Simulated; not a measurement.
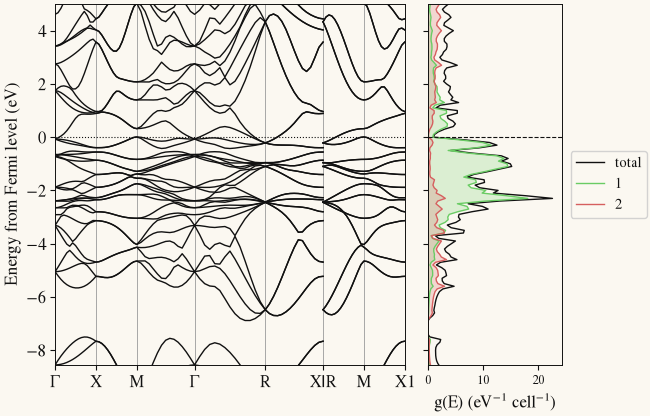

Band structure and density of states. Energies are counted from the Fermi level. The partial curves are projected on Löwdin-orthogonalised atomic shells.

System: CoGe, space group P2_13, 8 atoms in the cell.

Computed with an electronic-structure code: DFT LDA, scalar-relativistic, plane waves, PAW, no spin polarisation, 8×8×8 k mesh, Gaussian smearing of 0.1 eV.

> The numbered curves are projections. Which is which? The candidates: Co 3d, Ge 4p.

1 is Co 3d; 2 is Ge 4p.

> Metal, semiconductor or insulator?

A metal: bands cross the Fermi level along this path.

The run has no spin polarisation, so a magnetic state may lie lower. The cell is at −13 GPa in this functional.

The LDA single point behind this (8 atoms in its input) took 2.1 min (wall time) on 2 threads of Intel Xeon Platinum 8488C (Sapphire Rapids), with a peak memory of 0.9 GiB. The host was shared, and the program was a development build.
